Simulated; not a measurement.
# Molecular dynamics of C₂H₅InS

- system: C₂H₅InS, SMILES [CH3][In]1[CH2][S]1
- method: UKS revPBE-d4/def2-SVP

The geometry comes from this level: PBE0-D4/def2-TZVP. Figures and captions count atoms from 1; the log counts them from 0 in places.

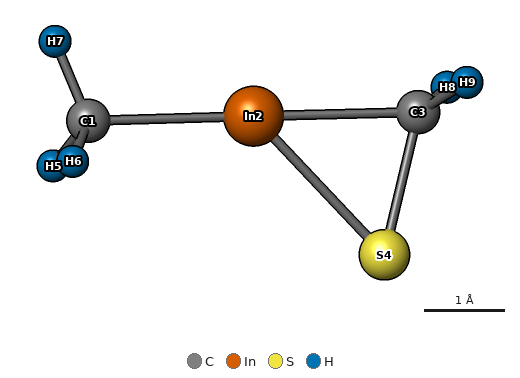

The structure as given in the input (ball-and-stick view, seen at a tilt; atoms are numbered from 1 in the order of the input). Sticks mark near contacts. Bond lengths as drawn: C–H 1.09 Å, C–In 2.10 to 2.11 Å, C–S 1.86 Å and In–S 2.41 Å.

**Input**
```yaml
crystal:
  periodic: [false, false, false]
  atoms:
    - {symbol: C, position_ang: [-0.767612, 1.884394, 0.235228]}
    - {symbol: In, position_ang: [0.117683, -0.001571, -0.091049]}
    - {symbol: C, position_ang: [0.994525, -1.883700, -0.412274]}
    - {symbol: S, position_ang: [-0.416538, -2.200401, 0.749582]}
    - {symbol: H, position_ang: [-1.808787, 1.833404, -0.083091]}
    - {symbol: H, position_ang: [-0.732593, 2.099019, 1.303249]}
    - {symbol: H, position_ang: [-0.246541, 2.662314, -0.318342]}
    - {symbol: H, position_ang: [0.881245, -2.332245, -1.394952]}
    - {symbol: H, position_ang: [1.978617, -2.061215, 0.011658]}
basis:
  gaussian: {orbitals: def2-SVP}
magnetization: {spin_polarized: true, initial_magnetization: 0}
hamiltonian: {xc: {name: revPBE}, dispersion: d4}
md: {timestep: 2 fs, n_steps: 20, ensemble: nvt_nose_hoover, temperature: 300, initial_velocities: maxwell_boltzmann, seed: 492}
```

Run as:
```bash
dft run in.yaml --threads 4 --pin off --events-out ev --progress --plain --max-ram 10444MiB
```

**Log**
```
Functional definition: revPBE
  name "revPBE"
  cite "Zhang & Yang, Phys. Rev. Lett. 80, 890 (1998) doi:10.1103/PhysRevLett.80.890"
  cite "Perdew, Burke & Ernzerhof, Phys. Rev. Lett. 77, 3865 (1996) doi:10.1103/PhysRevLett.77.3865"
  parameter kappa = 1.245
  parameter beta = 0.06672455060314922
  exchange = pbe_x(kappa = kappa, mu = beta*pi^2/3)
  correlation = pbe_c(beta = beta)
1127 factors; their error is unknown
mean field evaluation 1: about -18142.3377 eV, gradient 5.3e1 eV
mean field evaluation 2: about -18109.1406 eV, gradient 8.3e1 eV
mean field evaluation 4: about -18156.8642 eV, gradient 1.2e1 eV
mean field evaluation 8: about -18157.7673 eV, gradient 2.8e-2 eV
mean field evaluation 16: about -18157.7272 eV, gradient 1.6e-5 eV
mean field -18157.72724021 eV, -667.2841683282 hartree, gradient 1.6e-5 eV, S^2 0.000000; 0 other end points of the search recorded, 0 dependent functions left out
the calculation of the forces begins
reference -18157.72729539 eV, -667.2841703560 hartree; 27, 27 occupied and 70, 70 virtual orbitals, 1127 factors
md step     0: t =     0.00 fs  T =   300.0 K  F+E_penalty+E_count = -18158.22897812 eV  E_kin = 0.271446 eV  conserved = -18157.95753212 eV  (30 SCF iters)
these checks for a lower state are left out or cut short: starts, cluster_reference, orbital_swaps, neighbouring_geometries, increment
1127 factors; their error is unknown
mean field -18157.62842249 eV, -667.2805368439 hartree, gradient 2.3e-5 eV, S^2 0.000000; 0 other end points of the search recorded, 0 dependent functions left out
[... from here on the field's lines of each further geometry are left out, up to the last ...]
md step     1: t =     2.00 fs  T =   231.8 K  F+E_penalty+E_count = -18158.12998464 eV  E_kin = 0.209769 eV  conserved = -18157.92022068 eV  (30 SCF iters, 5 dispersion substeps)
md step     2: t =     4.00 fs  T =   182.2 K  F+E_penalty+E_count = -18158.08842608 eV  E_kin = 0.164836 eV  conserved = -18157.92363104 eV  (32 SCF iters, 5 dispersion substeps)
md step     3: t =     6.00 fs  T =   200.7 K  F+E_penalty+E_count = -18158.12446496 eV  E_kin = 0.181637 eV  conserved = -18157.94295413 eV  (31 SCF iters, 5 dispersion substeps)
md step     4: t =     8.00 fs  T =   121.6 K  F+E_penalty+E_count = -18158.01885051 eV  E_kin = 0.110029 eV  conserved = -18157.90905936 eV  (31 SCF iters, 5 dispersion substeps)
md step     5: t =    10.00 fs  T =   178.7 K  F+E_penalty+E_count = -18158.11137515 eV  E_kin = 0.161705 eV  conserved = -18157.95007599 eV  (31 SCF iters, 5 dispersion substeps)
md step     6: t =    12.00 fs  T =   156.1 K  F+E_penalty+E_count = -18158.06157820 eV  E_kin = 0.141276 eV  conserved = -18157.92094591 eV  (31 SCF iters, 5 dispersion substeps)
md step     7: t =    14.00 fs  T =   153.9 K  F+E_penalty+E_count = -18158.06648835 eV  E_kin = 0.139251 eV  conserved = -18157.92815487 eV  (32 SCF iters, 5 dispersion substeps)
md step     8: t =    16.00 fs  T =   195.8 K  F+E_penalty+E_count = -18158.11236127 eV  E_kin = 0.177168 eV  conserved = -18157.93648130 eV  (32 SCF iters, 5 dispersion substeps)
md step     9: t =    18.00 fs  T =   185.1 K  F+E_penalty+E_count = -18158.08457597 eV  E_kin = 0.167496 eV  conserved = -18157.91882266 eV  (30 SCF iters, 5 dispersion substeps)
md step    10: t =    20.00 fs  T =   252.2 K  F+E_penalty+E_count = -18158.17291906 eV  E_kin = 0.228165 eV  conserved = -18157.94707766 eV  (32 SCF iters, 5 dispersion substeps)
md step    11: t =    22.00 fs  T =   253.4 K  F+E_penalty+E_count = -18158.14455557 eV  E_kin = 0.229256 eV  conserved = -18157.91833011 eV  (31 SCF iters, 5 dispersion substeps)
md step    12: t =    24.00 fs  T =   266.5 K  F+E_penalty+E_count = -18158.17252631 eV  E_kin = 0.241115 eV  conserved = -18157.93519967 eV  (32 SCF iters, 5 dispersion substeps)
md step    13: t =    26.00 fs  T =   255.2 K  F+E_penalty+E_count = -18158.15573666 eV  E_kin = 0.230911 eV  conserved = -18157.92940143 eV  (31 SCF iters, 5 dispersion substeps)
md step    14: t =    28.00 fs  T =   232.0 K  F+E_penalty+E_count = -18158.12919830 eV  E_kin = 0.209930 eV  conserved = -18157.92461003 eV  (31 SCF iters, 5 dispersion substeps)
md step    15: t =    30.00 fs  T =   241.2 K  F+E_penalty+E_count = -18158.15395898 eV  E_kin = 0.218244 eV  conserved = -18157.94184231 eV  (31 SCF iters, 5 dispersion substeps)
md step    16: t =    32.00 fs  T =   190.4 K  F+E_penalty+E_count = -18158.07784014 eV  E_kin = 0.172318 eV  conserved = -18157.91240238 eV  (30 SCF iters, 5 dispersion substeps)
md step    17: t =    34.00 fs  T =   213.4 K  F+E_penalty+E_count = -18158.12647071 eV  E_kin = 0.193086 eV  conserved = -18157.94102479 eV  (33 SCF iters, 5 dispersion substeps)
md step    18: t =    36.00 fs  T =   188.3 K  F+E_penalty+E_count = -18158.08838543 eV  E_kin = 0.170368 eV  conserved = -18157.92646185 eV  (32 SCF iters, 5 dispersion substeps)
md step    19: t =    38.00 fs  T =   174.8 K  F+E_penalty+E_count = -18158.07322756 eV  E_kin = 0.158128 eV  conserved = -18157.92432455 eV  (33 SCF iters, 5 dispersion substeps)
the calculation of the forces begins
reference -18157.63936703 eV, -667.2809390483 hartree; 27, 27 occupied and 70, 70 virtual orbitals, 1127 factors
1127 factors; their error is unknown
mean field evaluation 192: about -18157.6393 eV, gradient 2.2e-2 eV
mean field -18157.63931160 eV, -667.2809370113 hartree, gradient 7.1e-6 eV, S^2 0.000000; 1 other end points of the search recorded, 0 dependent functions left out
the calculation of the forces begins
reference -18157.63936703 eV, -667.2809390483 hartree; 27, 27 occupied and 70, 70 virtual orbitals, 1127 factors
md step    20: t =    40.00 fs  T =   219.5 K  F+E_penalty+E_count = -18158.13011941 eV  E_kin = 0.198630 eV  conserved = -18157.94162749 eV  (32 SCF iters, 5 dispersion substeps)
```

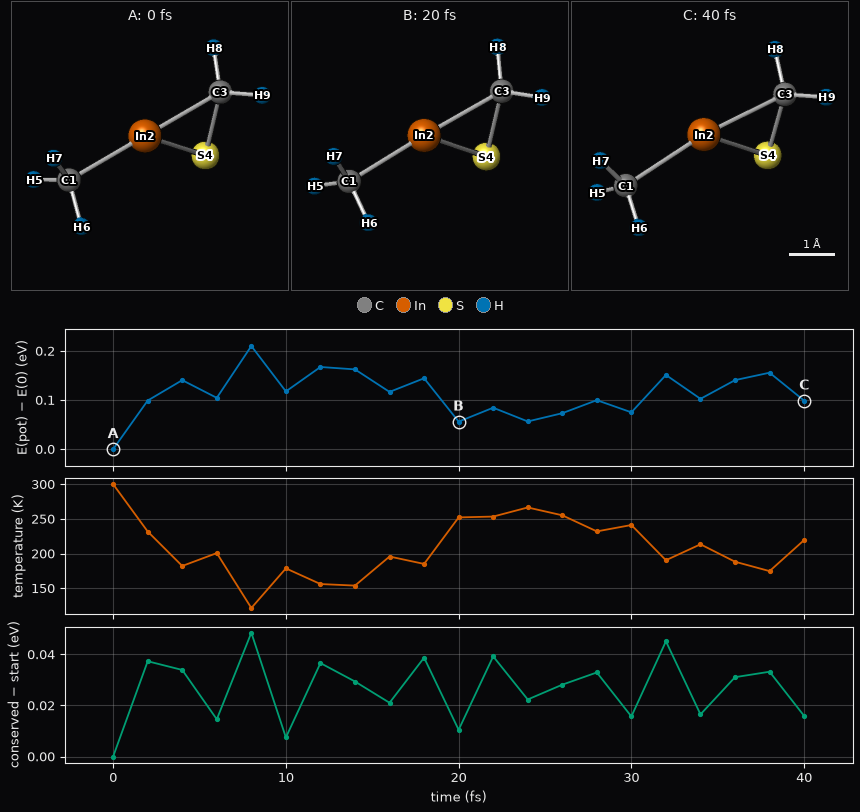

Frames of the molecular dynamics (ball-and-stick, seen at a tilt) above the curves, on which the letters mark them. The trajectory kept here has 21 frames over 40 fs. The temperature starts at 300 K, ranges from 122 to 300 K and averages 226 K over the second half. The potential energy ends 0.099 eV above its first value. The conserved quantity stays within 0.048 eV. After an unweighted best fit of the last frame on the first, the root-mean-square displacement is 0.18 Å.

```
Total energy: -18158.13017484 eV, -667.2989759026 hartree
Atom 0 at    -0.792241     2.026331     0.327349 Å, force    -0.801001    -1.575968    -0.441499 eV/Å
Atom 1 at     0.121420     0.013361    -0.119447 Å, force     0.125827     0.544780     0.367825 eV/Å
Atom 2 at     1.034482    -1.960269    -0.315070 Å, force    -0.659200     0.792022     0.249694 eV/Å
Atom 3 at    -0.433563    -2.290011     0.767626 Å, force    -0.197148     0.211655     0.123546 eV/Å
Atom 4 at    -1.877929     1.806702     0.205658 Å, force     0.150793     0.178231     0.242509 eV/Å
Atom 5 at    -0.566265     2.382656     1.322963 Å, force     0.181128    -0.063843     0.924001 eV/Å
Atom 6 at    -0.522353     2.794983    -0.375087 Å, force     0.506833     0.520626    -0.915267 eV/Å
Atom 7 at     0.953470    -2.290827    -1.335417 Å, force    -0.038357    -0.501226    -0.940048 eV/Å
Atom 8 at     2.018161    -2.121884     0.105298 Å, force     0.731125    -0.106278     0.389238 eV/Å
Dipole moment:     0.145590     0.736651    -0.286000 e Å
```

**Trajectory as extended XYZ (Å, eV, eV/Å), 11 of the 21 frames kept, from step=0 to step=20**
```
9
Properties=species:S:1:pos:R:3:forces:R:3 step=0 time_fs=0.0 energy=-18158.22898 temperature=300.0
C    -0.7676    1.8844    0.2352   -0.0140  -0.0292   0.0171
In    0.1177   -0.0016   -0.0910    0.1567   0.6029  -0.2384
C     0.9945   -1.8837   -0.4123    0.0675  -0.1291  -0.0279
S    -0.4165   -2.2004    0.7496   -0.5621  -0.5975   0.5537
H    -1.8088    1.8334   -0.0831   -0.5622  -0.0280  -0.1685
H    -0.7326    2.0990    1.3032    0.0157   0.1144   0.5761
H    -0.2465    2.6623   -0.3183    0.3000   0.4213  -0.3138
H     0.8812   -2.3322   -1.3950   -0.0263  -0.2580  -0.6163
H     1.9786   -2.0612    0.0117    0.6247  -0.0970   0.2181
9
Properties=species:S:1:pos:R:3:forces:R:3 step=2 time_fs=4.0 energy=-18158.08843 temperature=182.2
C    -0.7600    1.8518    0.2281    0.2057   2.4321   0.5461
In    0.1175    0.0024   -0.0924    0.1352   0.0314  -0.4024
C     0.9948   -1.8809   -0.4102    1.1234  -0.6488  -0.8373
S    -0.4234   -2.2083    0.7554   -0.2511  -0.5568   0.2728
H    -1.8453    1.9183    0.0034    0.1043  -0.2575  -0.2889
H    -0.7113    2.0669    1.3539    0.2467  -0.0622  -1.0634
H    -0.1930    2.6792   -0.3785   -0.8699  -1.1634   1.0505
H     0.9398   -2.3309   -1.4580   -0.0245   0.3299   0.9865
H     2.0323   -1.9820    0.0253   -0.6697  -0.1047  -0.2641
9
Properties=species:S:1:pos:R:3:forces:R:3 step=4 time_fs=8.0 energy=-18158.01885 temperature=121.6
C    -0.7512    1.8458    0.2281   -3.0619  -0.4568   0.6210
In    0.1174    0.0065   -0.0943    0.1120  -0.5252  -0.4907
C     1.0072   -1.8848   -0.4165    0.0343   0.4820   0.8006
S    -0.4314   -2.2189    0.7625    0.1116  -0.3757  -0.0582
H    -1.8820    1.9614    0.0413    1.2346  -0.4943  -0.1004
H    -0.6541    2.0318    1.2852    0.2998   0.3139   1.0874
H    -0.2374    2.5682   -0.3179    1.2052   1.8544  -1.2685
H     0.9918   -2.2960   -1.4111   -0.2734  -0.5234  -0.8897
H     2.0122   -1.9209    0.0117    0.3379  -0.2750   0.2985
9
Properties=species:S:1:pos:R:3:forces:R:3 step=6 time_fs=12.0 energy=-18158.06158 temperature=156.1
C    -0.7692    1.8430    0.2344    2.9565   1.9812   0.6468
In    0.1175    0.0099   -0.0968    0.1149  -0.7688  -0.4836
C     1.0212   -1.8846   -0.4162   -0.0280  -0.0023  -0.1655
S    -0.4390   -2.2313    0.7694    0.3747  -0.1722  -0.2922
H    -1.7953    1.9387    0.0557   -2.2622  -0.0210  -0.4727
H    -0.5566    2.0355    1.3247   -0.2322   0.0680  -0.4880
H    -0.1764    2.6296   -0.3668   -0.8054  -0.8066   0.6742
H     1.0065   -2.3191   -1.4485   -0.1574   0.0550   0.5005
H     2.0278   -1.9005    0.0345    0.0391  -0.3333   0.0804
9
Properties=species:S:1:pos:R:3:forces:R:3 step=8 time_fs=16.0 energy=-18158.11236 temperature=195.8
C    -0.7646    1.8621    0.2474   -1.0242   1.1472   0.1488
In    0.1178    0.0122   -0.1000    0.1006  -0.8540  -0.3715
C     1.0348   -1.8837   -0.4158    0.2693  -0.1453   0.3345
S    -0.4448   -2.2445    0.7749    0.5220   0.0769  -0.4411
H    -1.9090    1.9003    0.0237    1.6968  -0.0687   0.5061
H    -0.4918    2.0543    1.3214   -0.6028   0.0646  -0.3493
H    -0.2021    2.6172   -0.3506   -0.3748  -0.0895   0.0164
H     0.9970   -2.3439   -1.4358   -0.0241   0.1177   0.4823
H     2.0495   -1.9295    0.0690   -0.5628  -0.2490  -0.3261
9
Properties=species:S:1:pos:R:3:forces:R:3 step=10 time_fs=20.0 energy=-18158.17292 temperature=252.2
C    -0.7698    1.8931    0.2632    0.2398  -0.5035  -0.2963
In    0.1182    0.0135   -0.1036    0.0656  -0.7021  -0.1435
C     1.0501   -1.8837   -0.4104   -1.1150   0.2909   0.9606
S    -0.4481   -2.2574    0.7783    0.5613   0.3260  -0.4876
H    -1.8341    1.8539    0.0538   -0.6496   0.0280   0.1025
H    -0.5079    2.0872    1.2896   -0.1694   0.2985   1.0987
H    -0.2663    2.6153   -0.3525    0.3670   0.8168  -0.7171
H     0.9807   -2.3618   -1.3735   -0.0763  -0.3790  -0.8567
H     2.0112   -1.9973    0.0683    0.7766  -0.1755   0.3395
9
Properties=species:S:1:pos:R:3:forces:R:3 step=12 time_fs=24.0 energy=-18158.17253 temperature=266.5
C    -0.7698    1.9214    0.2773    0.8772   1.1016  -0.1491
In    0.1187    0.0138   -0.1075    0.0517  -0.4074   0.1219
C     1.0544   -1.8823   -0.3947    0.0005  -1.1109  -0.1158
S    -0.4488   -2.2688    0.7794    0.5008   0.4911  -0.4435
H    -1.8538    1.8077    0.0990   -0.0668   0.1613   0.0277
H    -0.5596    2.1564    1.3715   -0.2162  -0.0581  -0.9536
H    -0.2942    2.7089   -0.4346   -0.7420  -0.9836   1.0884
H     0.9577   -2.4146   -1.3960    0.1507   0.5841   0.7828
H     2.0486   -2.0875    0.0970   -0.5558   0.2219  -0.3588
9
Properties=species:S:1:pos:R:3:forces:R:3 step=14 time_fs=28.0 energy=-18158.12920 temperature=232.0
C    -0.7589    1.9599    0.2904   -2.6937  -1.8680   0.3814
In    0.1192    0.0135   -0.1113    0.0270  -0.1146   0.3290
C     1.0569   -1.8931   -0.3786   -0.3701  -0.4103   0.7789
S    -0.4470   -2.2779    0.7784    0.3950   0.5781  -0.3620
H    -1.9131    1.7855    0.1413    1.7315   0.3412   0.0986
H    -0.6378    2.2233    1.3462    0.3197   0.1259   0.3156
H    -0.4097    2.6941   -0.3912    0.5966   1.1700  -0.9242
H     0.9523   -2.3979   -1.3357   -0.0603  -0.0926  -0.6671
H     2.0276   -2.1482    0.0858    0.0544   0.2703   0.0497
9
Properties=species:S:1:pos:R:3:forces:R:3 step=16 time_fs=32.0 energy=-18158.07784 temperature=190.4
C    -0.7731    1.9817    0.3052    2.4377   0.6481  -0.3885
In    0.1198    0.0131   -0.1146    0.0856   0.1714   0.4445
C     1.0540   -1.9101   -0.3548   -0.8236  -0.4293  -0.2506
S    -0.4434   -2.2842    0.7756    0.2461   0.5364  -0.2282
H    -1.7839    1.8024    0.1905   -3.0242  -0.5173  -0.5338
H    -0.6702    2.3073    1.3538    0.5230  -0.0561   0.1176
H    -0.4680    2.7901   -0.4266    0.0321  -0.6575   0.5896
H     0.9415   -2.3819   -1.3503    0.0370   0.1555  -0.0313
H     2.0189   -2.1715    0.0829    0.4862   0.1489   0.2809
9
Properties=species:S:1:pos:R:3:forces:R:3 step=18 time_fs=36.0 energy=-18158.08838 temperature=188.3
C    -0.7730    2.0060    0.3160   -1.9126  -0.1998   0.0565
In    0.1205    0.0130   -0.1173    0.1149   0.4248   0.4418
C     1.0425   -1.9323   -0.3326    0.4595  -0.5511  -0.4758
S    -0.4386   -2.2881    0.7717    0.0366   0.3926  -0.0511
H    -1.9215    1.7772    0.1847    1.6863   0.4593   0.2369
H    -0.6300    2.3799    1.3780    0.1090  -0.5374  -0.7300
H    -0.5078    2.8221   -0.4069    0.1164  -0.5397   0.2137
H     0.9358   -2.3488   -1.3771    0.1844   0.2306   0.6557
H     2.0624   -2.1677    0.1125   -0.7944   0.3208  -0.3477
9
Properties=species:S:1:pos:R:3:forces:R:3 step=20 time_fs=40.0 energy=-18158.13012 temperature=219.5
C    -0.7922    2.0263    0.3273   -0.8010  -1.5760  -0.4415
In    0.1214    0.0134   -0.1194    0.1258   0.5448   0.3678
C     1.0345   -1.9603   -0.3151   -0.6592   0.7920   0.2497
S    -0.4336   -2.2900    0.7676   -0.1971   0.2117   0.1235
H    -1.8779    1.8067    0.2057    0.1508   0.1782   0.2425
H    -0.5663    2.3827    1.3230    0.1811  -0.0638   0.9240
H    -0.5224    2.7950   -0.3751    0.5068   0.5206  -0.9153
H     0.9535   -2.2908   -1.3354   -0.0384  -0.5012  -0.9400
H     2.0182   -2.1219    0.1053    0.7311  -0.1063   0.3892
```

**Summary**

| quantity | value |
| --- | --- |
| outcome | finished |
| mean temperature over the second half | 226 K |
| trajectory | 20 steps, 40 fs |
| ensemble | nvt_nose_hoover |
| temperature in the input | 300 K |
| time step | 2 fs |
| potential energy (last step) | −18158.1302 eV |
| mean-field energy (last step) | −18157.6394 eV |
| dispersion energy (last step) | −0.4908 eV |
| SCF solution under orbital rotations (last step) | stable |
| largest force (length of the vector) (last step) | 1.822 eV/Å |
| dipole moment (last step) | 3.86 D |
| hardware | 4 threads of Intel Xeon, 15 GiB of memory available, shared host |
| wall time | 17 s (CPU time 61 s) |
| peak memory | 0.41 GiB |

**Notes**

So short a trajectory is not equilibrated.
